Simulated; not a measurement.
# Effective band structure of YIr2Si2

How much of the parent's band structure survives the superstructure in YIr2Si2? Spin–orbit coupling is left out of the bands unless a step names it.

Calculated with an electronic-structure code; DFT, LDA, plane-wave PAW, default files, scalar-relativistic.

## 1. The starting structure

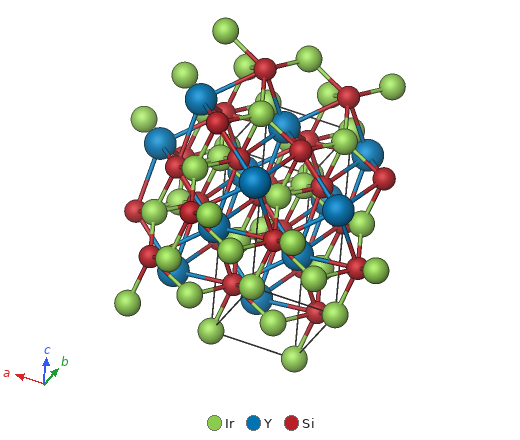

The starting structure, seen from a free direction (iridium green, yttrium blue, silicon red). 2×2×1 cells are drawn. Some periodic images of atoms are drawn too.

## 2. Effective bands

The supercell folds the bands of 2 small cells together. Projecting each state on the small cell's wave vectors undoes that and gives the initial-state part of what angle-resolved photoemission maps, without matrix elements.

input.yaml

```yaml
crystal:
  lattice:
    - [4.072, 0.0, 0.0]
    - [0.0, 4.072, 0.0]
    - [0.0, 0.0, 9.72]
  atoms:
    - { symbol: Ir, position: [0.0, 0.5, 0.374] }
    - { symbol: Ir, position: [0.5, 0.0, 0.626] }
    - { symbol: Ir, position: [0.5, 0.5, 0.0] }
    - { symbol: Ir, position: [0.0, 0.0, 0.0] }
    - { symbol: "Y", position: [0.0, 0.5, 0.748] }
    - { symbol: "Y", position: [0.5, 0.0, 0.252] }
    - { symbol: Si, position: [0.0, 0.5, 0.133] }
    - { symbol: Si, position: [0.5, 0.0, 0.867] }
    - { symbol: Si, position: [0.5, 0.5, 0.5] }
    - { symbol: Si, position: [0.0, 0.0, 0.5] }
kpoints:
  mp_grid: { grid: [8, 8, 4] }
  band_path:
    path:
      - [[0.0, 0.0, 0.0], [0.0, 0.5, 0.0], [0.5, 0.5, 0.0], [0.0, 0.0, 0.0], [0.0, 0.0, 0.5], [0.0, 0.5, 0.5], [0.5, 0.5, 0.5], [0.0, 0.0, 0.5]]
      - [[0.0, 0.5, 0.0], [0.0, 0.5, 0.5]]
      - [[0.5, 0.5, 0.0], [0.5, 0.5, 0.5]]
    npoints: 5
scf:
  occupations: { method: fermi_dirac, width: 0.05 }
  n_extra_bands: 13
hamiltonian:
  xc: lda
  pseudopotentials: { kind: paw }
output:
  forces: true
  stress: true
  dos:
    projected: true
    de: 0.05
    e_range: [-30, 12]
    nscf_kmesh: { grid: [12, 12, 6] }
  fatbands: true
  eigenstates:
    kpoints:
      - [0.0, 0.0, 0.0]
      - [0.03571429, 0.03571429, 0.0]
      - [0.07142857, 0.07142857, 0.0]
      - [0.10714286, 0.10714286, 0.0]
      - [0.14285714, 0.14285714, 0.0]
      - [0.17857143, 0.17857143, 0.0]
      # [... 45 more points ...]
      - [0.360717, 0.0, 0.0]
      - [0.412248, 0.0, 0.0]
    e_range: [-9.0, 4.0]
    unfold: { supercell_matrix: [[0, 1, 1], [1, 0, 1], [1, 1, 0]] }
```

Launch:

```bash
$ dft run input.yaml --threads 4 --pin off --max-ram 10240MiB --backend cpu --events-out ev --progress --plain --runs-dir out
```

Numbers of over 12 decimals in the logs are rounded to 6 here.

Log:

```text
scf.n_extra_bands = 13 over 53 filled bands (N_el = 106.0): the run solves 66 bands
Engine: dft, x86_64-unknown-linux-gnu
Pseudopotentials: kind: paw
Pseudopotential: Ir, paw, valence charge 17, recommended cutoff 420 eV (normal), Ir.paw
Pseudopotential: Y, paw, valence charge 11, recommended cutoff 420 eV (normal), Y.paw
Pseudopotential: Si, paw, valence charge 4, recommended cutoff 420 eV (normal), Si.paw
Functional definition: SPW92
  exchange = slater_x
  correlation = pw_c
Crystal: 10 atoms, lattice volume = 161.169 Å³
Basis set: ecut = 420 eV, 3153 PW (Γ)
Bands: 66, of which v1, the nominal top of the filled ones, is band 53 counted from 1 (52 counted from 0)
Symmetry: 16 space group operations
Space group: P4/nmm (ITA 129), of the structure as read, at distance tolerance 5.4e-5 Å
k-points: 45 of 256
Non-local potential: Ir, projectors of the file, l = 0: 3, l = 1: 2, l = 2: 2, l = 3: 1
Non-local potential: Y, projectors of the file, l = 0: 3, l = 1: 2, l = 2: 2, l = 3: 1
Non-local potential: Si, projectors of the file, l = 0: 2, l = 1: 2, l = 2: 2
PAW form: soft (Blöchl's): semilocal exchange-correlation on the pseudo side does not see the compensation charge
PAW frozen core: Ir, regenerated for the run's functional, and the local potential with it (the file was generated under x = pbe(κ = 0.804, μ = 0.219515), c = pbe(β = 0.066725))
PAW frozen core: Y, regenerated for the run's functional, and the local potential with it (the file was generated under x = pbe(κ = 0.804, μ = 0.219515), c = pbe(β = 0.066725))
PAW frozen core: Si, regenerated for the run's functional, and the local potential with it (the file was generated under x = pbe(κ = 0.804, μ = 0.219515), c = pbe(β = 0.066725))
PAW one-centre angular grid: Ir, 590 points (default); XC on 64 Gauss nodes
PAW one-centre angular grid: Y, 590 points (default); XC on 64 Gauss nodes
PAW one-centre angular grid: Si, 110 points (default); XC on 64 Gauss nodes
Initial density: superposition of atomic densities (neutral atoms: chi_scale 0, normalization atom), corrected by the library's trained network
Initial wavefunctions: pseudopotential atomic-orbital guess
Functional: x = slater, c = lda
SCF iter   1: F=—  HF=-56590.407252 eV  |F-HF|=—  |Δ(HF+E_count)|=         —  Δρ=6.60e-3  dr2=4.47e-2  ethr=1.77e-3  ⟨swp⟩=6.0  Hψ=10933  notcnv=0  defer=55
preconditioner: auto → Kerker (q_TF=auto, 2.544 Å⁻¹)  [metal: Δε(μ)=0.030 eV  Ē_g=10.275 eV  σ=0.050 eV  W_gap=0.15  n_scr=54 (ndim 8)  ℏωp=24.5 eV  f_vac=0.000  D(μ)=4.88/eV (n_scr^D=38)]
SCF iter   2: F=—  HF=-56590.402359 eV  |F-HF|=—  |Δ(HF+E_count)|=   4.89e-3  Δρ=3.63e-3  dr2=1.29e-2  ethr=4.22e-5  ⟨swp⟩=2.0  Hψ=4057  notcnv=0  defer=99
SCF iter   3: F=—  HF=-56590.399686 eV  |F-HF|=—  |Δ(HF+E_count)|=   2.67e-3  Δρ=6.08e-4  dr2=7.00e-4  ethr=1.22e-5  ⟨swp⟩=2.7  Hψ=4306  notcnv=0  defer=99
SCF iter   4: F=—  HF=-56590.399508 eV  |F-HF|=—  |Δ(HF+E_count)|=   1.78e-4  Δρ=1.37e-4  dr2=3.67e-5  ethr=6.60e-7  ⟨swp⟩=2.2  Hψ=4028  notcnv=0  defer=99
SCF iter   5: F=—  HF=-56590.399496 eV  |F-HF|=—  |Δ(HF+E_count)|=   1.13e-5  Δρ=2.72e-5  dr2=2.48e-6  ethr=3.46e-8  ⟨swp⟩=2.2  Hψ=3373  notcnv=0  defer=99
SCF iter   6: F=—  HF=-56590.399496 eV  |F-HF|=—  |Δ(HF+E_count)|=   3.88e-7  Δρ=8.14e-6  dr2=5.04e-7  ethr=2.34e-9  ⟨swp⟩=2.2  Hψ=4032  notcnv=0  defer=99
SCF iter   7: F=-56590.399496 eV  HF=-56590.399496 eV  |F-HF|=6.73e-8  |Δ(HF+E_count)|=   4.25e-8  Δρ=2.28e-6  dr2=7.11e-8  ethr=9.43e-11  ⟨swp⟩=8.5  Hψ=11619  notcnv=0
SCF 1 converged in 7 iterations: F = -56590.399496 eV  dr2 = 7.11e-8
  greatest PAW one-centre occupation: 1.000 electrons in one spin orbital (limit 2), on the Ir atom at site 1 (counted from 0), in its partial waves of l = 0
NSCF: frozen V_eff on 48 k-points
NSCF: frozen V_eff on 112 k-points
[...]
SCF converged after 7 iterations
Free energy (F): -56590.399496 eV
Harris-Foulkes:  -56590.399496 eV  (|F-HF|=6.73e-8)
Internal energy: -56590.359537 eV  (E = F + TS)
E sigma→0 (E₀):  -56590.379516 eV
Entropy (-TS):   -0.039959 eV (-3.996 meV/atom)
Fermi energy:    16.216841 eV
--- Per-component energies (eV) ---
  E_band       = -874.031943
  E_kinetic    = 3296.374610
  E_local      = -8221.366067  (includes V_loc(G=0)·N_el)
  E_nonlocal   = 532.445344
  E_hartree    = 3201.881537
  E_xc         = -1642.976614
  E_vxc        = -1804.332452  (∫ρ·V_xc dr)
  E_paw        = -43208.442172  (= ΣΔE_a)
  E_vpaw       = -1080.925708  (= ΣTr[D̂ρ^β])
  E_aug_tail   = 0.000261  (compensation charges beyond the density's cutoff)
  E_ewald      = -10550.919338
  E_core_change = 2.642903  (= ΣΔE_core)
  E_smearing   = -0.039959  (= −TS)
  E_closure    = -0.000000  (closes the sum)
  Σ components = -56590.399496   (vs F -56590.399496, Δ=0.00e0)
--- Forces (eV/Å), atoms counted from 1 ---
  atom   1  Ir     0.00000000     0.00000000    -0.38170735
  atom   2  Ir     0.00000000     0.00000000     0.38170735
  atom   3  Ir    -0.00000000     0.00000000     0.00000000
  atom   4  Ir    -0.00000000     0.00000000    -0.00000000
  atom   5  Y      0.00000000     0.00000000    -0.07427174
  atom   6  Y      0.00000000     0.00000000     0.07427174
  atom   7  Si     0.00000000     0.00000000    -0.19980519
  atom   8  Si     0.00000000     0.00000000     0.19980519
  atom   9  Si     0.00000000     0.00000000     0.00000000
  atom  10  Si     0.00000000     0.00000000    -0.00000000
  max |Σ_I F_I| component: 2.78e-17 eV/Å
--- Stress (GPa, compression-positive) ---
       -0.519823       0.000000       0.000000
        0.000000      -0.519823       0.000000
        0.000000       0.000000      -1.261388
  P = ⅓ Tr σ = -0.7670 GPa (-7.670 kbar)
--- Band table (eV; the first three rows and the last of 45) ---
  k-point 0: bands = [... 49 lower, 15.5489, 16.1985, 16.1985, 17.0095, 17.1031, 18.0116, 18.3037, 18.3037, ... 9 higher]
  k-point 1: bands = [... 49 lower, 15.5131, 16.0875, 16.0875, 16.8413, 17.0095, 18.0607, 18.2442, 18.4675, ... 9 higher]
  k-point 2: bands = [... 49 lower, 15.7384, 15.9736, 15.9736, 16.6358, 17.0095, 17.5094, 18.3635, 18.4284, ... 9 higher]
  k-point 44: bands = [... 49 lower, 14.1088, 14.6053, 14.6053, 15.1549, 15.1549, 15.2289, 15.2289, 17.5200, ... 9 higher]
```

Wall time 20 s (4 threads of Intel Xeon Gold 6455B (Sapphire Rapids), shared host); peak memory 0.96 GiB; 78 s of CPU time.

Numbers from this step:

| Item | Value |
| --- | --- |
| free energy | -56590.3995 eV |
| energy at zero smearing | -56590.3795 eV |
| smearing term TS | 0.03996 eV |
| Fermi energy | 16.22 eV |
| symmetry operations | 16 |
| pressure | -0.7670 GPa |
| zero of energy | Fermi level |
| share of occupied states in no projected shell | 0.0141 of the occupied states in the window |
| DOS at the Fermi level | 4.431 states/eV/cell |

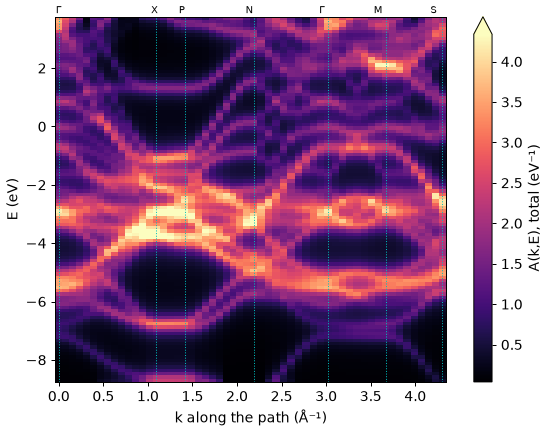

A(k,E), total over k along the path and E. Zero: Fermi level.

The electronic bands at the labelled points (eV, zero at the Fermi level; # counts the bands kept):

| point | #25 | #26 | #27 | #28 | #29 | #30 | #31 | #32 |
| --- | --- | --- | --- | --- | --- | --- | --- | --- |
| Γ | -0.67 | -0.67 | -0.02 | -0.02 | 0.80 | 0.89 | 1.80 | 2.09 |
| X | -2.49 | -2.49 | -0.05 | -0.05 | 0.13 | 0.13 | 0.72 | 0.72 |
| M | -2.09 | -2.09 | -1.61 | -1.61 | -1.14 | -1.14 | -1.08 | -1.08 |
| Γ | -0.67 | -0.67 | -0.02 | -0.02 | 0.80 | 0.89 | 1.80 | 2.09 |
| Z | -0.73 | -0.48 | -0.24 | -0.24 | 0.42 | 0.80 | 1.29 | 2.15 |
| R | -2.17 | -2.17 | -0.85 | -0.85 | 0.14 | 0.14 | 1.56 | 1.56 |
| A | -2.10 | -2.10 | -1.61 | -1.61 | -1.06 | -1.06 | -0.98 | -0.98 |
| Z | -0.73 | -0.48 | -0.24 | -0.24 | 0.42 | 0.80 | 1.29 | 2.15 |
| jump to X | -2.49 | -2.49 | -0.05 | -0.05 | 0.13 | 0.13 | 0.72 | 0.72 |
| R | -2.17 | -2.17 | -0.85 | -0.85 | 0.14 | 0.14 | 1.56 | 1.56 |
| jump to M | -2.09 | -2.09 | -1.61 | -1.61 | -1.14 | -1.14 | -1.08 | -1.08 |
| A | -2.10 | -2.10 | -1.61 | -1.61 | -1.06 | -1.06 | -0.98 | -0.98 |

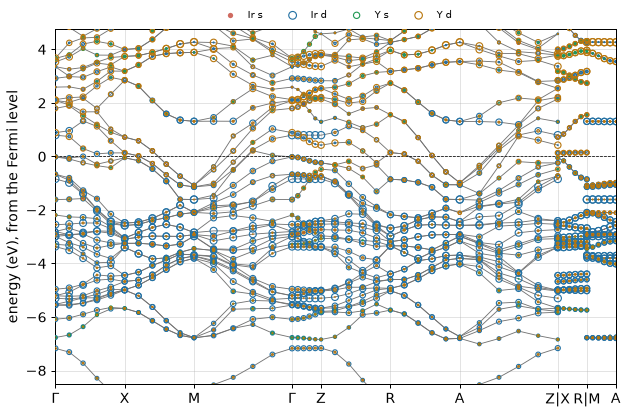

Electronic bands along the path; dots are coloured as in the legend, and their area grows with the weight.

Peaks of A(k,E) at the labelled points: for each region the eleven nearest the zero at most, each over 6 % of that point's highest, and the highest may be left out; weight and spread sum the levels within three half widths or 0.3 eV, so near peaks share levels. Peaks of the spectral function, the first 40 of 56 rows:

| point | weight on | E (eV) | A (1/eV) | weight near the peak | rms spread of levels (eV) |
| --- | --- | --- | --- | --- | --- |
| Γ | total | -5.52 | 3.68 | 4.409 | 0.339 |
| Γ | total | -5.28 | 3.528 | 3.716 | 0.216 |
| Γ | total | -2.94 | 4.246 | 4.209 | 0.244 |
| Γ | total | -1.62 | 1.231 | 0.953 | 0.288 |
| Γ | total | -0.7 | 2.338 | 1.469 | 0.082 |
| Γ | total | -0.02 | 1.968 | 0.997 | 0 |
| Γ | total | 0.86 | 2.162 | 1.268 | 0.046 |
| Γ | total | 2.08 | 1.564 | 1.498 | 0.303 |
| Γ | total | 2.62 | 1.497 | 1.62 | 0.342 |
| Γ | total | 3.4 | 3.445 | 3.648 | 0.243 |
| Γ | total | 3.62 | 3.668 | 3.208 | 0.151 |
| X | total | -6.78 | 3.267 | 2 | 0.004 |
| X | total | -3.72 | 5.389 | 4 | 0.135 |
| X | total | -2.92 | 5.189 | 4 | 0.233 |
| X | total | -2.1 | 3.928 | 3 | 0.227 |
| X | total | -1.62 | 2.687 | 5 | 0.441 |
| X | total | -1.12 | 3.581 | 3 | 0.238 |
| X | total | 1.3 | 1.661 | 1 | 0 |
| P | total | -6.76 | 3.182 | 2 | 0.032 |
| P | total | -3.78 | 3.994 | 3 | 0.137 |
| P | total | -2.96 | 4.84 | 5 | 0.266 |
| P | total | -2.54 | 4.127 | 5 | 0.32 |
| P | total | -1.62 | 2.452 | 3 | 0.427 |
| P | total | -1.04 | 3.443 | 3 | 0.278 |
| P | total | 1.3 | 1.669 | 1 | 0 |
| P | total | 3.54 | 1.627 | 1 | 0 |
| N | total | -5.74 | 1.94 | 1 | 0 |
| N | total | -4.96 | 3.777 | 4 | 0.253 |
| N | total | -4.58 | 3.304 | 4 | 0.253 |
| N | total | -3.28 | 5.095 | 5 | 0.247 |
| N | total | -2.2 | 2.158 | 2 | 0.256 |
| N | total | -0.86 | 1.795 | 1 | 0 |
| N | total | 0.14 | 1.76 | 1 | 0 |
| N | total | 1.56 | 1.739 | 1 | 0 |
| N | total | 2.76 | 1.991 | 2 | 0.218 |
| N | total | 3.16 | 2.02 | 2 | 0.218 |
| M | total | -6.78 | 1.395 | 1.222 | 0.201 |
| M | total | -5.5 | 3.18 | 3.591 | 0.285 |
| M | total | -5.26 | 3.313 | 3.284 | 0.202 |
| M | total | -2.86 | 4.029 | 3.791 | 0.247 |

The DOS has structure finer than the step of the table below, so its rows give means over 2 eV, whole bins alone (the curve runs from -23.8 to 3.92 eV). Peaks (eV: height): total -22.3: 72.8, -3.4: 15.4; Ir 5d -3.8: 8.92, -3.4: 11.4, -2.6: 12.7, -2.3: 10.3; Si 3p -5.7: 3.01, -4.9: 2.66, -4.2: 2.60, -3.8: 2.87; Y 4d -3.4: 1.02, 0.5: 1.97, 2.2: 2.23, 3.8: 5.97; Si 3s -9.7: 1.33, -9.0: 3.83.

* holds the states left over by the projection beside any projected weight of its own, shared among the starred shells. Table of DOS by E, zero at the Fermi level; means over each step; 7 of 10 lines; values in states/eV/cell:

| E (eV) | total | Ir 5d | Si 3p | Y 4d | Si 3s | Ir 6s | Ir 6p* |
| --- | --- | --- | --- | --- | --- | --- | --- |
| -22 | 6.00 | 0.0205 | 0.0711 | 0.00531 | 0.0112 | 0.0238 | 0.00123 |
| -20 | 0 | 0 | 0 | 0 | 0 | 0 | 0 |
| -18 | 0 | 0 | 0 | 0 | 0 | 0 | 0 |
| -16 | 0 | 0 | 0 | 0 | 0 | 0 | 0 |
| -14 | 0 | 0 | 0 | 0 | 0 | 0 | 0 |
| -12 | 0.255 | 0.00335 | 0.0155 | 0.00355 | 0.121 | 0.0723 | 0.00136 |
| -10 | 2.10 | 0.228 | 0.213 | 0.114 | 1.01 | 0.407 | 0.0192 |
| -8 | 1.65 | 0.418 | 0.120 | 0.140 | 0.872 | 0.0585 | 0.0190 |
| -6 | 4.93 | 2.25 | 1.73 | 0.236 | 0.161 | 0.340 | 0.0348 |
| -4 | 9.48 | 6.38 | 1.95 | 0.495 | 0.0801 | 0.239 | 0.115 |
| -2 | 7.98 | 5.98 | 0.744 | 0.593 | 0.134 | 0.220 | 0.161 |
| 0 | 4.56 | 1.51 | 1.18 | 1.33 | 0.144 | 0.0427 | 0.212 |
| 2 | 3.51 | 1.03 | 0.619 | 1.32 | 0.162 | 0.0755 | 0.176 |

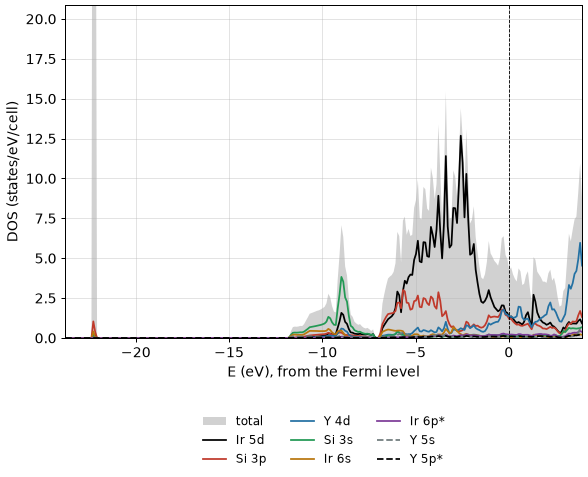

DOS against E. The peaks of deep states run off the scale.

Sums over each group's atoms; a table of it gives point samples, which can step over narrow peaks. Table of DOS of the group by E, zero at the Fermi level; 7 of 11 lines; values in states/eV:

```
E (eV)  Ir1: Ir 5d  Ir3: Ir 5d  Si7: Si 3p  Si9: Si 3p  Y5: Y 4d  Si7: Si 3s  Si9: Si 3s
 -22.5     0.00696     0.00811      0.0322      0.0330   0.00313     0.00643     0.00533
 -20.0           0           0           0           0         0           0           0
 -17.5           0           0           0           0         0           0           0
 -15.0           0           0           0           0         0           0           0
 -12.5           0           0           0           0         0           0           0
 -10.0      0.0860      0.0502      0.0653       0.164    0.0819       0.421       0.435
  -7.5       0.226     0.00220     0.00184      0.0521    0.0373      6.4e-4       0.248
  -5.0        2.43        2.78        1.28        1.07     0.515      0.0252      0.0370
  -2.5        7.03        4.44       0.359       0.151     0.593      0.0386      0.0270
   0.0       0.854       0.575       0.473       0.804      1.39      0.0885      0.0428
   2.5       0.308       0.314       0.346       0.234      1.64      0.0479       0.101
```

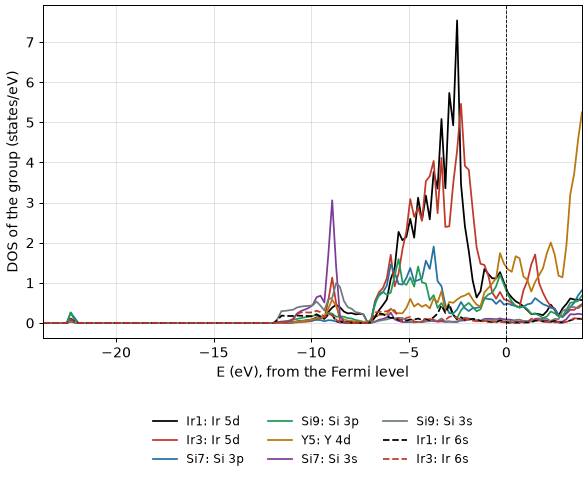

DOS of the group, plotted against E.

This run's widths, added to any smearing of the DOS itself: Gaussian 0.35 eV, Lorentzian 0.05 eV plus 0.08 an eV of depth. Table of intensity by binding energy, zero at the Fermi level; values in % of the maximum within 13 eV:

```csv
binding energy (eV),21.2 eV,150 eV,1486.7 eV,2984.3 eV,5414.7 eV
0,19.6,34.9,13.5,12.5,12.2
2,71.0,79.5,68.9,68.4,68.3
4,70.3,93.9,70.1,69.7,69.6
6,25.9,53.3,26.2,25.8,26.1
8,6.05,19.6,7.09,6.71,6.76
10,3.97,22.9,6.04,5.70,6.14
12,-,4.82,1.48,1.40,1.51
14,-,2.11,0.907,0.844,0.859
16,-,2.43,1.15,1.05,1.06
18,-,4.40,2.12,1.93,1.93
20,-,13.5,6.54,5.93,5.92
22,-,83.7,40.7,36.9,36.8
```

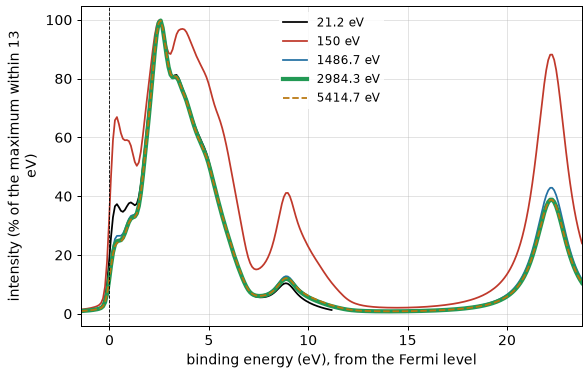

Intensity against binding energy.

Maxima picked by a test of local sharpness, so broad peaks and shoulders can be missing; peaks within 0.45 eV of a curve's cut are left out. Valence peaks, by row:

```
photon energy (eV)  binding energy (eV)  height (% of the maximum within 13 eV)  main shell  its share (%)
              21.2                  8.9                                    10.4       Ir 5d          67.13
              21.2                 3.35                                   81.36       Ir 5d          91.66
              21.2                 2.55                                     100       Ir 5d           93.3
              21.2                 1.05                                   37.93       Ir 5d          75.87
              21.2                 0.35                                   37.43       Ir 5d          55.94
               150                22.25                                    88.4        Y 4p          98.61
               150                 8.95                                   41.28       Si 3s          64.37
               150                  3.7                                   96.92       Ir 5d          59.59
               150                  2.5                                     100       Ir 5d          76.97
               150                 0.35                                   67.23        Y 4d          35.22
              1487                22.25                                   42.99        Y 4p          99.28
              1487                  8.9                                   12.81       Ir 5d          56.97
              1487                 2.55                                     100       Ir 5d          97.51
              2984                22.25                                   38.92        Y 4p          99.23
              2984                  8.9                                   11.94       Ir 5d          61.54
              2984                 2.55                                     100       Ir 5d          98.16
              5415                22.25                                   38.86        Y 4p          99.19
              5415                  8.9                                   12.16       Ir 5d          60.29
              5415                 2.55                                     100       Ir 5d          97.97
```

(Part 1 of 2 ends here.)

[Logs are printed without paths, hosts, clocks, repeated set-up lines and the standing remarks that a program may print on its own settings, such as how far it seeks lower states.]

[Hosts, paths, dates, database ids (printed as entryN), source tags and the programs' standing remarks are cut or masked in the printed files.]

[Maps of the electrostatic potential energy from the program leave out the sawtooth potential of an applied field or a dipole correction, so their vacuum need not be flat; work functions include it.]
